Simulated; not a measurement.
# Formation energy of F_i in InF₃

An F interstitial, placed in a void with 5 neighbours (F_i) in InF₃ (R3̄c), in a supercell of 64 atoms. The energies are PBEsol results of an electronic-structure code. Zero on the horizontal axis is the valence edge.

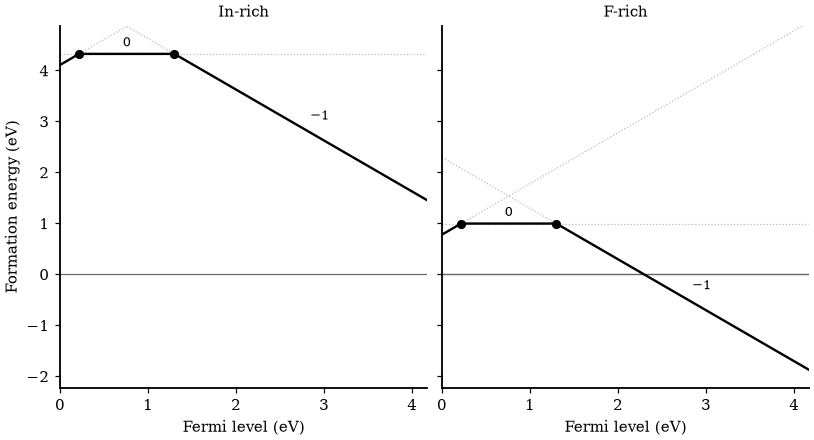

As the Fermi level rises through the gap, the lowest state goes +1 → 0 → −1. The transition levels are ε(+1/0) = 0.22 eV and ε(0/−1) = 1.30 eV, counted from the valence edge. Going from In-rich to F-rich conditions lowers all formation energies by 3.33 eV and leaves the transition levels where they are. Dotted lines continue the other charge states. Under F-rich conditions the energy falls below zero for some positions of the Fermi level, where the crystal would take up the defect by itself. Compounds other than the host aren't considered in these limits. Charge states from +1 to −1 were run. Only this site was run; in some charge states another one may be lower. Charged states carry corrections for the periodic images and the potential's zero, of up to 0.35 eV. PBEsol gives a gap of 4.17 eV, probably less than the measured one, and it can misplace deep levels by an eV or more.

Unless a measurement is named, the values are calculated.

Measured cost of this study's runs, whether or not they are used above, all on 4 threads of Intel Xeon 6975P-C (Granite Rapids), shared host:

| run | level | formula | atoms | charge | k-mesh | cutoff | runs | wall time |
| --- | --- | --- | --- | --- | --- | --- | --- | --- |
| relaxation of atoms | PBEsol | In16F49 | 65 | -1 | 1×1×1 | 420 eV | 1 | 2.5 min |
| relaxation of atoms | PBEsol, spin-polarised | In16F49 | 65 | 0 | 1×1×1 | 420 eV | 1 | 4.9 min |
| relaxation of atoms | PBEsol | In16F49 | 65 | +1 | 1×1×1 | 420 eV | 1 | 4.7 min |
| relaxation of atoms | PBEsol, spin-polarised | In16F49 | 65 | +1 | 1×1×1 | 420 eV | 1 | 8.7 min |
| relaxation of atoms and bands | PBEsol | InF3 | 8 | 0 | 2×2×2 | 420 eV | 1 | 3.7 s |
| SCF, from a saved state | PBEsol | In16F49 | 65 | -1 | 2×2×2 | 420 eV | 1 | 80 s |
| SCF, from a saved state | PBEsol, spin-polarised | In16F49 | 65 | 0 | 2×2×2 | 420 eV | 3 | 3 to 5.2 min each |
| SCF and fields at the nuclei, from a saved state | PBEsol, spin-polarised | In16F49 | 65 | 0 | 2×2×2 | 420 eV | 1 | 2.6 min |
| SCF, from a saved state | PBEsol | In16F49 | 65 | +1 | 2×2×2 | 420 eV | 1 | 74 s |
| SCF and fields at the nuclei, from a saved state | PBEsol, spin-polarised | In16F49 | 65 | +1 | 2×2×2 | 420 eV | 1 | 2.2 min |
| SCF and bands | PBEsol | InF3 | 8 | 0 | 4×4×4 | 420 eV | 1 | 4.2 s |
| place-levels (post-processing) | PBEsol | In16F49 | 65 | 0 | – | – | 1 | 0.48 s |

Each time is that of one step. Some steps read the files of earlier runs, which need not all be listed here.
